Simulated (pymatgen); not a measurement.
# Fe₂C seen with X-rays and with neutrons

Fe₂C, orthorhombic, space group Pnnm (No. 58), a = 4.271 Å, b = 4.722 Å and c = 2.835 Å. Both patterns were computed from this one structure by kinematic theory, for Cu Kα₁ radiation (1.5406 Å) and neutrons of 1.622 Å (nuclear scattering alone). The axis Q = 4π sin θ/λ doesn’t depend on the wavelength, so lines of the same planes stand at the same place.

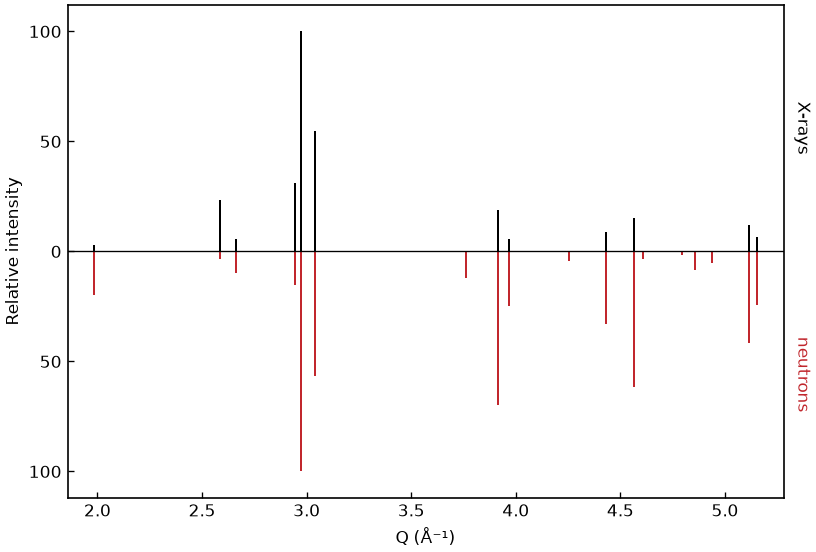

(111), at d = 2.112 Å, is the strongest line with both in the range shown. (211) goes from 19 % with X-rays to 70 % with neutrons. X-rays scatter from electrons, so Fe with 26 of them outweighs C with 6, and the atoms' scattering falls off towards high Q. Neutrons scatter from nuclei, without such a fall-off, and with scattering lengths that have nothing to do with the number of electrons: 9.4 fm for Fe and 6.6 fm for C. The X-ray pattern was computed with B factors of 1.0 to 1.7 Å², the neutron pattern with the atoms at rest. Both patterns are scaled to their strongest line in the range shown; lines under about 2 % are missing.

Measured cost of the runs behind these results (pymatgen, Fe2C), all on 1 thread of Arm Neoverse V1, shared host:

| run | wall time |
| --- | --- |
| X-ray powder pattern | 1.5 s |
| neutron powder pattern | 1.6 s |
